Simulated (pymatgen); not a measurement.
# Ba₂ZnSb₂ seen with X-rays and with neutrons

Ba₂ZnSb₂ in the orthorhombic space group Ibam; a = 7.192 Å, b = 14.133 Å and c = 6.960 Å. Both patterns were computed from this one structure by kinematic theory, for Cu Kα radiation (1.5418 Å) and neutrons of 1.225 Å (nuclear scattering alone). The axis Q = 4π sin θ/λ doesn’t depend on the wavelength, so lines of the same planes stand at the same place.

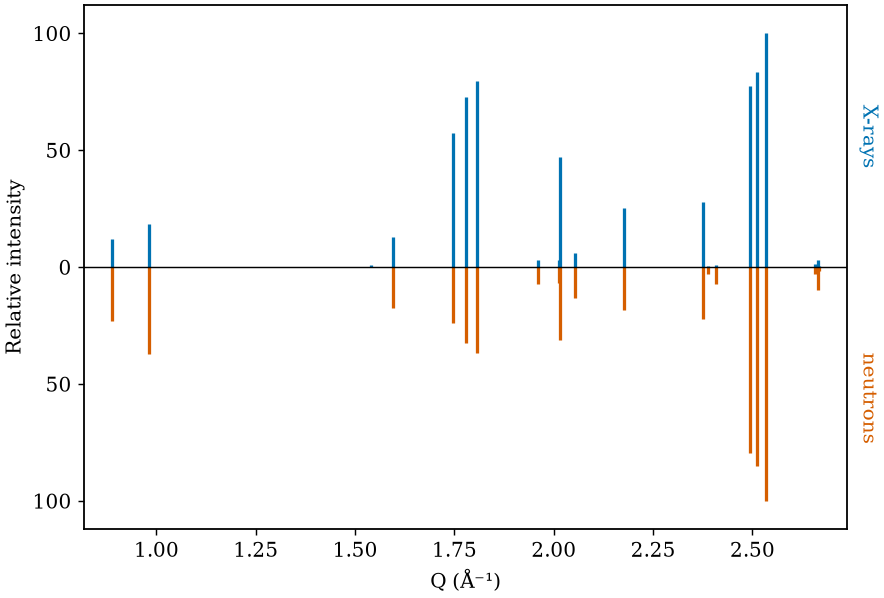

(042), at d = 2.479 Å, is the strongest line with both in the range shown. (002) goes from 80 % with X-rays to 37 % with neutrons. X-rays scatter from electrons, so Ba with 56 of them outweighs Zn with 30, and the atoms' scattering falls off towards high Q. Neutrons scatter from nuclei, without such a fall-off, and with scattering lengths that have nothing to do with the number of electrons: 5.1 fm for Ba, 5.6 fm for Sb and 5.7 fm for Zn. The X-ray pattern was computed with B factors of 0.5 to 0.8 Å², the neutron pattern with B factors of 0.6 to 0.8 Å². Both patterns are scaled to their strongest line in the range shown; lines under about 1 % are missing.

What the underlying runs cost (pymatgen, Ba2ZnSb2), all on 1 thread of Intel Xeon 6975P-C (Granite Rapids), shared host:

| run | wall time |
| --- | --- |
| X-ray powder pattern | 2.5 s |
| neutron powder pattern | 2.6 s |
